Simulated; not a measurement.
## TaN, mode at q = (0.25, -0.5, -0.25) of 179.3i cm⁻¹, pattern of space group no. 70: energy from the parent against largest atomic shift, fitted and tested on a withheld row

System: TaN, mode at q = (0.25, -0.5, -0.25) of 179.3i cm⁻¹, pattern of space group no. 70, 4 Ta and 4 N in the cell. Cell as run: a = 4.375, b = 4.375, c = 5.358 Å, angles 65.9, 65.9, 90.0°, 8 atoms. From the study “TaN (Fm-3m): a soft mode frozen in”.

Method: DFT PBEsol, scalar-relativistic, plane waves, PAW; PAW set soft_1. Settings shared by all rows: cutoff 420 eV, Methfessel-Paxton occupations, smearing width 0.2 eV. Each path keeps the symmetry of its pattern, so a lower phase may lie along a pattern not tried. Spin-orbit coupling is left out, which can matter for the heavy elements here.

Computed values, one withheld:

```csv
largest atomic shift (Å),energy from the parent (meV/atom)
0,0.00
0.04,-3.68
0.08,-10.99
0.14,?
0.22,-13.76
0.32,62.26
```

Q: Fit the rows given and predict the energy from the parent at largest atomic shift = 0.14 Å.

**Law.** Measured from the parent, where it is zero, the energy is expanded in even powers of the amplitude, as for a mode whose two signs are alike. In symbols, E = c2 u² + c4 u⁴ + c6 u⁶, with energy from the parent in meV/atom.

**Fit.** Least squares on 4 rows gives c2 = -2023.61, c4 = 45114.6 and c6 = -189602.

```csv
largest atomic shift (Å),computed,fit,computed − fit
0.04,-3.68,-3.123,-0.557
0.08,-10.99,-11.153,0.163
0.22,-13.76,-13.756,-0.004
0.32,62.26,62.260,0.000
```

The quadratic term is negative, so the parent is unstable along this mode; the fit's minimum lies at u = 0.164 Å, 25.5 meV/atom down.

**Prediction.** At largest atomic shift = 0.14 Å the law predicts -23.759 meV/atom. The computed value is -19.92 meV/atom, 3.839 above the prediction (16.2 % of it). The row lies between fitted rows, so this is an interpolation.

So the prediction fails: the law follows the fitted rows but not this one.

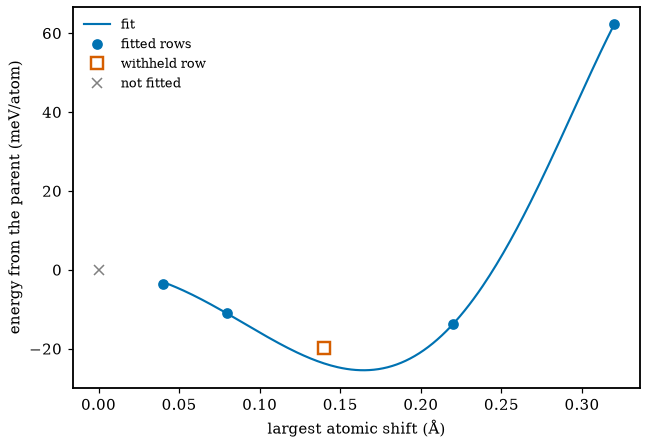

The rows, the fitted law and the withheld row.

Wall times in the study that this comes from, which may hold more runs than are used here (PBEsol, TaN, cutoff 420 eV), all on 4 threads of Arm Neoverse V1, shared host:

| run | atoms | k-mesh | q-mesh | runs | wall time |
| --- | --- | --- | --- | --- | --- |
| SCF | 2 | 8×8×8 | – | 1 | 0.49 s |
| cell relaxation | 2 | 16×16×16 | – | 2 | 2.2 to 4 s each |
| DFPT phonons | 2 | 16×16×16 | – | 1 | 8.8 s |
| DFPT phonons | 2 | 16×16×16 | 4×4×4 | 1 | 4.2 min |
| SCF | 4 | 14×14×10 | – | 6 | 2.8 to 3.6 s each |
| cell relaxation | 4 | 14×14×10 | – | 2 | 9.1 to 32 s each |
| DFPT phonons | 4 | 14×14×10 | – | 1 | 48 s |
| SCF | 8 | 10×10×10 | – | 12 | 6.2 to 11 s each |
| cell relaxation | 8 | 10×10×10 | – | 1 | 2.8 min |
| cell relaxation | 8 | 12×12×12 | – | 1 | 2.6 min |
| DFPT phonons | 8 | 12×12×12 | – | 1 | 7.6 min |

[Logs are printed without paths, hosts, clocks, repeated set-up lines and the standing remarks that a program may print on its own settings, such as how far it seeks lower states.]

[Hosts, paths, dates, database ids (printed as entryN), source tags and the programs' standing remarks are cut or masked in the printed files.]
